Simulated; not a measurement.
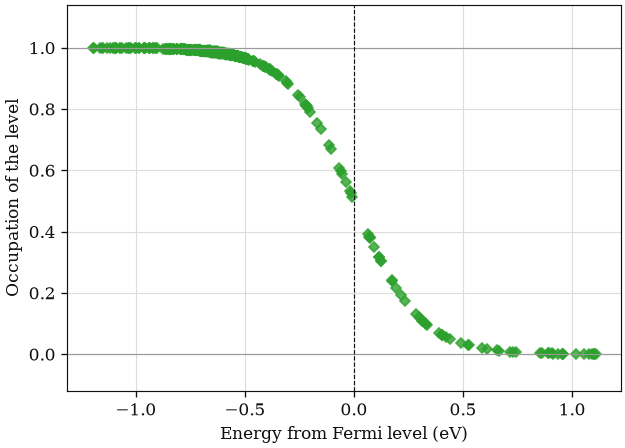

Occupations of the one-electron levels of the k mesh against their energy, from a run on YbCu₂Si₂, space group I4/mmm, 5 atoms in the cell, with the program.

Question: Which smearing scheme was used (Fermi-Dirac, Gaussian, Methfessel-Paxton or cold), and about what width?

Answer: Fermi-Dirac smearing with a width of 0.15 eV. The occupations stay between 0 and 1 and have long exponential tails; the slope at the Fermi level is 1/(4 × width).

Timing: the run behind this (5 atoms in its input) took 2.1 min (wall time) on one thread of Arm Neoverse V1. The host was shared with other jobs. The program was a development build.
